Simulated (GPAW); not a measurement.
# AgO (C2/c): the O K absorption edge, part 3 of 3

Aim: the dependence of the O K near-edge features of AgO (C2/c) on volume.

GPAW 26.7.0; X-ray absorption from dipole matrix elements to empty bands, plane-wave PAW LDA.

So far. Step 4 (Spectrum with XCH, O atom 3): The total-energy difference is 532.79 eV. One term is added: -8.83 eV, since the hole is spin-paired here and a spin-polarised one costs that much less in the free atom (computed apart). The photon energy is then 523.96 eV. The functional leaves an error in such absolute values: in the free atom LDA prices this hole 4.1 eV below PBE (computed apart), and PBE is itself good to a few eV. Step 6 (Spectrum with XCH, O atom 3): The scaled spectrum changes by 9 % r.m.s.

## 8. Spectrum with XCH, O atom 3

Shorter bonds are expected to push antibonding states and scattering resonances up, and longer ones down; the cell is scaled to test that.

Changed against the first core-hole run: volume scale from 1 to 1.03; the field's mesh follows (3×4×4 to 3×3×3).

xas.py reads:

```python
import numpy as np
from ase import Atoms
from ase.parallel import parprint, paropen
from gpaw import GPAW, PW, FermiDirac, Mixer, MixerDif, setup_paths
from gpaw.test import gen
setup_paths.insert(0, '.')
gen('O', name='fch1s', xcname='LDA', corehole=(1, 0, 1), write_xml=True)
from gpaw.mpi import world
world.barrier()

atoms = Atoms('Ag6O6',
    cell=[[-1.66873961, 0, 5.29256589],
     [5.90994436, 0, 0],
     [2.95497218, 5.26865682, 0]],
    scaled_positions=[[0.5, 0.33333333, 0.83333333],
     [0.5, 0.66666667, 0.16666667],
     [0.5, 0, 0.5],
     [0, 0.16666667, 0.16666667],
     [0, 0.5, 0.5],
     [0, 0.83333333, 0.83333333],
     [0.75, 0.36133333, 0.27733333],
     [0.75, 0.69466667, 0.61066667],
     [0.75, 0.028, 0.944],
     [0.25, 0.63866667, 0.72266667],
     [0.25, 0.972, 0.056],
     [0.25, 0.30533333, 0.38933333]],
    pbc=True)
atoms.calc = calc = GPAW(legacy_gpaw=True, mode=PW(500), xc='LDA', setups={6: 'fch1s'},
    kpts={'size': (3, 3, 3), 'gamma': True}, occupations=FermiDirac(0.1),
    charge=-1, mixer=Mixer(0.1, 5, 50), maxiter=150,
    convergence={'density': 0.0001}, txt='scf.txt')
energy = atoms.get_potential_energy() + calc.get_reference_energy()
ef = calc.get_fermi_level()
out = dict(energy=energy, fermi=ef, forces=atoms.get_forces().tolist())
parprint(f'all-electron energy {energy:.4f} eV, Fermi level {ef:.4f} eV')
ev = np.array([[calc.get_eigenvalues(k, s) for k in range(len(calc.get_ibz_k_points()))] for s in range(calc.get_number_of_spins())])
out['homo'], out['lumo'], out['counts'] = ev[ev < ef].max(), ev[ev > ef].min(), sorted(set((ev < ef).sum((0, 2)).tolist()))
out['filled'] = (ev[:, 0] < ef).sum(1).tolist()

from ase.units import Ha
from gpaw.xas import dipole_matrix_elements
nb = int(calc.get_number_of_electrons() / 2) + 101
top, nb = nb, nb + 8 + nb // 12
nscf = calc.fixed_density(kpts={'size': (4, 4, 4), 'gamma': True}, nbands=nb,
    convergence={'bands': top, 'eigenstates': 1e-5}, maxiter=60, txt='nscf.txt')
cell = atoms.cell.array
ops = [cell.T @ U.T @ np.linalg.inv(cell.T) for U in nscf.wfs.kd.symmetry.op_scc]
E = np.arange(-6, 34, 0.1)
fwhm = np.interp(E, [4, 25], [0.9, 3.5])
Y, X, zero, highest = 0, 0, 1e9, 1e9
for spin in range(nscf.get_number_of_spins()):
    wfs = nscf.wfs
    A = dipole_matrix_elements(wfs.setups[6])
    eps = np.zeros((wfs.kd.nibzkpts, nb))
    d = np.zeros((3, A.shape[1], wfs.kd.nibzkpts, nb), complex)
    for kpt in wfs.kpt_u:
        if kpt.s == spin and 6 in kpt.P_ani:
            eps[kpt.k] = kpt.eps_n * Ha
            d[:, :, kpt.k] = (kpt.weight * wfs.nspins / 2) ** 0.5 * np.inner(A, kpt.P_ani[6])
    world.sum(eps)
    world.sum(d)
    T = np.einsum('amkn,bmkn->abkn', d, d.conj()).real
    T = sum(np.einsum('ai,ijkn,bj->abkn', R, T, R) for R in ops) / len(ops)
    empty = eps > ef
    zero, highest = min(zero, eps[empty].min()), min(highest, eps[:, top - 1].min())
    lines = [(eps, T, empty)] if spin == 0 else lines + [(eps, T, empty)]
for eps, T, empty in lines:
    f = np.einsum('aakn->akn', T).reshape(3, -1)
    x = eps.ravel() - zero
    w = np.interp(x, E, fwhm) / 2.35482
    g = np.exp(-0.5 * ((E[:, None] - x) / w) ** 2) / (w * (2 * np.pi) ** 0.5)
    Y = Y + (f * empty.ravel()) @ g.T
    X = X + (f * ~empty.ravel()) @ g.T
out.update(E=E.round(2).tolist(), xas=Y.tolist(), xes=X.tolist(), zero=zero, valid=highest - zero, nk=len(eps), nb=nb)
for i in range(0, len(E), 10):
    parprint(f'{E[i]:7.2f}', *(f'{v:10.3e}' for v in Y[:, i]))
import json
with paropen('out.json', 'w') as f:
    json.dump(out, f)
```

Started as:

```console
OMP_NUM_THREADS=1 mpirun -n 2 gpaw python xas.py
```

Numbers of over 12 decimals in the logs are rounded to 6 here.

Log:

```text
Input parameters:
  charge: -1
  convergence: {density: 0.0001}
  kpts: {gamma: True,
         size: (3, 3, 3)}
  maxiter: 150
  mixer: {backend: pulay,
          beta: 0.1,
          method: separate,
          nmaxold: 5,
          weight: 50}
  mode: {ecut: 500.0,
         name: pw}
  occupations: {fixmagmom: False,
                name: fermi-dirac,
                width: 0.1}
  setups: {6: fch1s}

Initialize ...

[...]
*p    :    -0.067100
*d    :     0.000000
--------------------------------

Diagonalizing with gridspacing h=0.050

state   all-electron     PAW
-------------------------------
2s:      -1.594915    -1.596334
2p:      -1.067100    -1.073375
*d:                   -0.060686
*f:                   -0.013559
-------------------------------
all-electron energy -878478.2976 eV, Fermi level 4.9881 eV
[...]
32.00  5.109e-05  4.187e-05  5.486e-05
  33.00  4.903e-05  4.283e-05  5.555e-05
[key lines of the parts left out:]
Converged after 16 iterations.
Dipole moment: (-0.214024, -0.106023, 0.176542) |e|*Ang
Free energy:    -74.444135
Fermi level: 4.98810
```

Wall time 5.7 min (2 MPI ranks of Arm Neoverse V2, shared host); peak memory 0.69 GiB; 11 min of CPU time.

```csv
E (eV),first run,this run
-2.0,0.00,0.00
-1.0,0.02,0.02
0.0,1.64,1.66
1.0,0.47,0.43
2.0,0.16,0.17
3.0,0.55,0.59
4.0,1.30,1.35
5.0,1.97,1.97
6.0,2.23,2.28
7.0,1.65,1.54
8.0,0.98,0.95
9.0,0.79,0.79
10.0,0.88,0.90
11.0,0.88,0.87
12.0,0.80,0.82
13.0,0.90,0.94
14.0,0.97,0.99
15.0,0.93,0.91
16.0,0.80,0.77
17.0,0.72,0.71
18.0,0.72,0.73
19.0,0.78,0.80
20.0,0.89,0.92
21.0,1.05,1.09
22.0,1.19,1.21
23.0,1.21,1.19
24.0,1.08,1.03
25.0,0.91,0.88
26.0,0.80,0.80
27.0,0.79,0.82
28.0,0.84,0.88
29.0,0.90,0.92
30.0,0.92,0.92
31.0,0.90,0.90
32.0,0.88,0.88
```

The scaled spectrum changes by 3 % r.m.s. The highest intensity below 16 eV goes from 6.1 eV (2.25) to 6.0 eV (2.28).

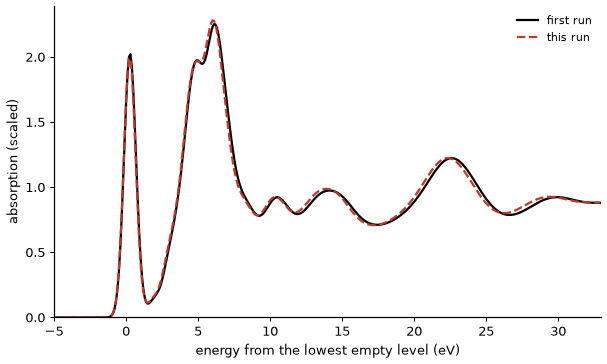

The effect of the change (volume scale from 1 to 1.03).

The photon energy of the zero moves by -0.10 eV.

## 9. Reference energy of the supercell

The cell changes for the next run, so it gets a reference energy of its own.

The cell differs from the one that the last finished run ended in (a 5.549 → 5.603 Å, b 5.910 → 5.967 Å, c 6.041 → 6.099 Å).

scf.py reads:

```python
import numpy as np
from ase import Atoms
from ase.parallel import parprint, paropen
from gpaw import GPAW, PW, FermiDirac, Mixer, MixerDif, setup_paths
from gpaw.test import gen
setup_paths.insert(0, '.')
gen('O', name='nch1s', xcname='LDA', corehole=(1, 0, 0), write_xml=True)
from gpaw.mpi import world
world.barrier()

atoms = Atoms('Ag6O6',
    cell=[[-1.68478617, 0, 5.34345907],
     [5.96677424, 0, 0],
     [2.98338712, 5.31932009, 0]],
    scaled_positions=[[0.5, 0.33333333, 0.83333333],
     [0.5, 0.66666667, 0.16666667],
     [0.5, 0, 0.5],
     [0, 0.16666667, 0.16666667],
     [0, 0.5, 0.5],
     [0, 0.83333333, 0.83333333],
     [0.75, 0.36133333, 0.27733333],
     [0.75, 0.69466667, 0.61066667],
     [0.75, 0.028, 0.944],
     [0.25, 0.63866667, 0.72266667],
     [0.25, 0.972, 0.056],
     [0.25, 0.30533333, 0.38933333]],
    pbc=True)
atoms.calc = calc = GPAW(legacy_gpaw=True, mode=PW(500), xc='LDA', setups={6: 'nch1s'},
    kpts={'size': (3, 3, 3), 'gamma': True}, occupations=FermiDirac(0.1),
    charge=0, mixer=Mixer(0.1, 5, 50), maxiter=150,
    convergence={'density': 0.0001}, txt='scf.txt')
energy = atoms.get_potential_energy() + calc.get_reference_energy()
ef = calc.get_fermi_level()
out = dict(energy=energy, fermi=ef, forces=atoms.get_forces().tolist())
parprint(f'all-electron energy {energy:.4f} eV, Fermi level {ef:.4f} eV')
ev = np.array([[calc.get_eigenvalues(k, s) for k in range(len(calc.get_ibz_k_points()))] for s in range(calc.get_number_of_spins())])
out['homo'], out['lumo'], out['counts'] = ev[ev < ef].max(), ev[ev > ef].min(), sorted(set((ev < ef).sum((0, 2)).tolist()))
out['filled'] = (ev[:, 0] < ef).sum(1).tolist()
import json
with paropen('out.json', 'w') as f:
    json.dump(out, f)
```

Started as:

```console
OMP_NUM_THREADS=1 mpirun -n 2 gpaw python scf.py
```

Log:

```text
Input parameters:
  convergence: {density: 0.0001}
  kpts: {gamma: True,
         size: (3, 3, 3)}
  maxiter: 150
  mixer: {backend: pulay,
          beta: 0.1,
          method: separate,
          nmaxold: 5,
          weight: 50}
  mode: {ecut: 500.0,
         name: pw}
  occupations: {fixmagmom: False,
                name: fermi-dirac,
                width: 0.1}
  setups: {6: nch1s}

Initialize ...

[...]
2s(2) :    -0.872866     1.079797
*s    :     0.127134
2p(4) :    -0.337925     0.876472
*p    :     0.662075
*d    :     0.000000
--------------------------------

Diagonalizing with gridspacing h=0.050

state   all-electron     PAW
-------------------------------
2s:      -0.872866    -0.873954
2p:      -0.337925    -0.341740
*d:                    0.050276
*f:                    0.077289
-------------------------------
all-electron energy -879010.6164 eV, Fermi level 4.5439 eV
[key lines of the parts left out:]
Converged after 12 iterations.
Dipole moment: (-0.000000, -0.000000, 0.000000) |e|*Ang
Free energy:    -56.081417
Fermi level: 4.54387
```

Elapsed: 52 s, on 2 MPI ranks; peak memory 0.32 GiB; 1.7 min of CPU time.

Reference energy: -879010.616 eV with the cores included.

## 10. Spectrum with XCH, O atom 3

Shorter bonds are expected to push antibonding states and scattering resonances up, and longer ones down; the cell is scaled to test that.

Changed against the first core-hole run: volume scale from 1 to 1.06; the field's mesh follows (3×4×4 to 3×3×3).

Changes to xas.py since step 8:

```diff
@@ -11,5 +11,5 @@
 atoms = Atoms('Ag6O6',
-    cell=[[-1.66873961, 0, 5.29256589],
-     [5.90994436, 0, 0],
-     [2.95497218, 5.26865682, 0]],
+    cell=[[-1.68478617, 0, 5.34345907],
+     [5.96677424, 0, 0],
+     [2.98338712, 5.31932009, 0]],
     scaled_positions=[[0.5, 0.33333333, 0.83333333],
@@ -41,3 +41,3 @@
 from gpaw.xas import dipole_matrix_elements
-nb = int(calc.get_number_of_electrons() / 2) + 101
+nb = int(calc.get_number_of_electrons() / 2) + 104
 top, nb = nb, nb + 8 + nb // 12
```

Started as:

```console
OMP_NUM_THREADS=1 mpirun -n 2 gpaw python xas.py
```

Log:

```text
Input parameters:
  charge: -1
  convergence: {density: 0.0001}
  kpts: {gamma: True,
         size: (3, 3, 3)}
  maxiter: 150
  mixer: {backend: pulay,
          beta: 0.1,
          method: separate,
          nmaxold: 5,
          weight: 50}
  mode: {ecut: 500.0,
         name: pw}
  occupations: {fixmagmom: False,
                name: fermi-dirac,
                width: 0.1}
  setups: {6: fch1s}

Initialize ...

[...]
*p    :    -0.067100
*d    :     0.000000
--------------------------------

Diagonalizing with gridspacing h=0.050

state   all-electron     PAW
-------------------------------
2s:      -1.594915    -1.596334
2p:      -1.067100    -1.073375
*d:                   -0.060686
*f:                   -0.013559
-------------------------------
all-electron energy -878478.0379 eV, Fermi level 4.5898 eV
[...]
32.00  5.036e-05  4.225e-05  5.469e-05
  33.00  4.737e-05  4.280e-05  5.627e-05
[key lines of the parts left out:]
Converged after 16 iterations.
Dipole moment: (-0.214675, -0.105363, 0.175938) |e|*Ang
Free energy:    -74.188878
Fermi level: 4.58975
```

The job ended after 5.8 min (2 MPI ranks; peak memory 0.7 GiB; 12 min of CPU time).

```csv
E (eV),first run,this run
-2.0,0.00,0.00
-1.0,0.02,0.02
0.0,1.64,1.66
1.0,0.47,0.41
2.0,0.16,0.18
3.0,0.55,0.61
4.0,1.30,1.39
5.0,1.97,1.97
6.0,2.23,2.30
7.0,1.65,1.43
8.0,0.98,0.93
9.0,0.79,0.79
10.0,0.88,0.91
11.0,0.88,0.86
12.0,0.80,0.84
13.0,0.90,0.96
14.0,0.97,0.99
15.0,0.93,0.89
16.0,0.80,0.75
17.0,0.72,0.70
18.0,0.72,0.74
19.0,0.78,0.82
20.0,0.89,0.96
21.0,1.05,1.13
22.0,1.19,1.22
23.0,1.21,1.16
24.0,1.08,0.99
25.0,0.91,0.85
26.0,0.80,0.81
27.0,0.79,0.85
28.0,0.84,0.91
29.0,0.90,0.93
30.0,0.92,0.91
31.0,0.90,0.89
32.0,0.88,0.88
```

Against the first run the r.m.s. difference is 6 %. The highest intensity below 16 eV goes from 6.1 eV (2.25) to 5.9 eV (2.30).

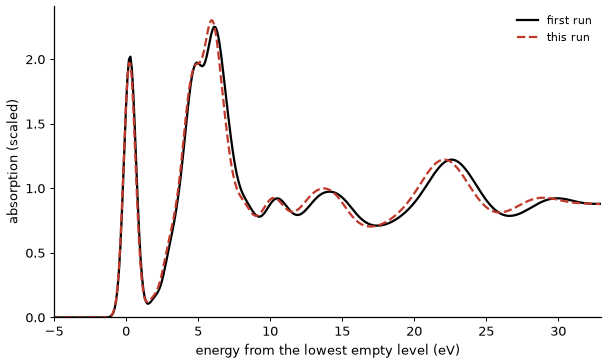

The effect of the change (volume scale from 1 to 1.06).

The photon energy of the zero moves by -0.21 eV.

## 11. The volumes side by side

```csv
volume,nearest distance (Å),shift of the zero (eV),maximum 1 (eV above own zero),maximum 2 (eV above own zero),maximum 3 (eV above own zero),maximum 4 (eV above own zero)
0.91,1.978,+0.38,0.3,6.5,14.9,23.5
1,2.042,+0.00,0.3,6.1,14.1,22.6
1.03,2.062,-0.10,0.3,6.0,13.9,22.3
1.06,2.082,-0.21,0.2,5.9,13.7,22.1
```

The curves, each shifted by its zero's change so that they share one photon-energy axis, counted from the zero at V × 1:

```csv
E (eV),V × 0.91,V × 1,V × 1.03,V × 1.06
-2.0,0.00,0.00,0.00,0.00
-1.0,0.00,0.02,0.04,0.08
0.0,0.59,1.64,1.86,1.97
1.0,1.66,0.47,0.29,0.19
2.0,0.08,0.16,0.19,0.23
3.0,0.25,0.55,0.64,0.72
4.0,0.83,1.30,1.46,1.62
5.0,1.82,1.97,1.96,1.99
6.0,1.88,2.23,2.28,2.21
7.0,2.12,1.65,1.45,1.25
8.0,1.42,0.98,0.93,0.89
9.0,0.93,0.79,0.78,0.80
10.0,0.77,0.88,0.91,0.93
11.0,0.90,0.88,0.85,0.83
12.0,0.84,0.80,0.82,0.87
13.0,0.75,0.90,0.95,0.98
14.0,0.86,0.97,0.99,0.98
15.0,0.93,0.93,0.90,0.86
16.0,0.91,0.80,0.76,0.73
17.0,0.81,0.72,0.71,0.71
18.0,0.73,0.72,0.73,0.75
19.0,0.72,0.78,0.81,0.85
20.0,0.77,0.89,0.94,1.00
21.0,0.86,1.05,1.11,1.16
22.0,1.00,1.19,1.22,1.22
23.0,1.16,1.21,1.18,1.13
24.0,1.21,1.08,1.02,0.96
25.0,1.12,0.91,0.87,0.84
26.0,0.96,0.80,0.80,0.82
27.0,0.81,0.79,0.83,0.86
28.0,0.75,0.84,0.89,0.91
29.0,0.76,0.90,0.92,0.93
30.0,0.82,0.92,0.92,0.91
31.0,0.89,0.90,0.89,0.89
32.0,0.91,0.88,0.88,0.88
```

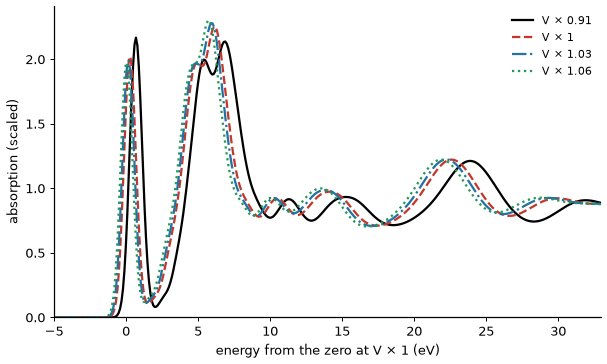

The edge at each volume, on one photon-energy scale.

## 12. Results

```
absorber and edge                               : O K, atom 3 of the ground-state input (counted from 1)
surroundings                                    : 2 Ag at 2.04 Å and 2 Ag at 2.36 Å (4-fold, site symmetry 2)
highest intensity below 16 eV                   : 6.1 eV above the zero, height 2.25
photon energy of the zero, with the added terms : 524.0 eV (raw 532.8 eV; LDA puts this hole about 4 eV below PBE, itself good to a few eV)
```

From V × 0.91 to V × 1.06 the nearest distance grows by 0.103 Å and the zero moves by -0.60 eV. Above their own zero, the maxima move from 0.3 to 0.2 eV, from 6.5 to 5.9 eV, from 14.9 to 13.7 eV and from 23.5 to 22.1 eV. The O K edge of atom 3, with 2 Ag at 2.04 Å and 2 Ag at 2.36 Å (4-fold, site symmetry 2), has its highest intensity of the first 16 eV at 6.1 eV above the zero, near 530 eV in photon energy (LDA puts this hole about 4 eV below PBE, itself good to a few eV), 2.3 times the mean level of the first 20 eV (Gaussian full width 0.9 eV up to 4 eV, rising linearly to 3.5 eV at 25 eV). At the O K edge of atom 3 polarisation matters most near 0.3 eV, where the curves differ by 1.9 on this scale. The unit cell's mesh shows no gap over 0.35 eV. That is right for a metallic compound; for a small-gap or correlated insulator it would be the fault of the functional or of the assumed magnetic order, and the hole would be screened too well. The holes are only 5.5 Å apart, so the shape is probably not converged with cell size; no larger cell was run here. The mesh is coarse (0.32 Å⁻¹ between points), so small maxima may be mesh ripples. Lifetime broadening is put in by hand, and intensities beyond about 20 eV depend on it and on the partial waves. The structure is a published determination, not relaxed.

[Banner, clock and machine lines of the logs are left out without a mark of their own.]

[Logs are printed without paths, hosts, clocks, repeated set-up lines and the standing remarks that a program may print on its own settings, such as how far it seeks lower states.]

[Hosts, paths, dates, database ids (printed as entryN), source tags and the programs' standing remarks are cut or masked in the printed files.]

[Lists of maxima count a maximum above −3 eV only where it reaches 4 % of the highest in the window and stands out from its surroundings by 2 % of it (1.5 % where it reaches 55 %); shoulders and weaker maxima are passed over, and of the rest the first, up to two pre-edge ones and the few strongest are named.]
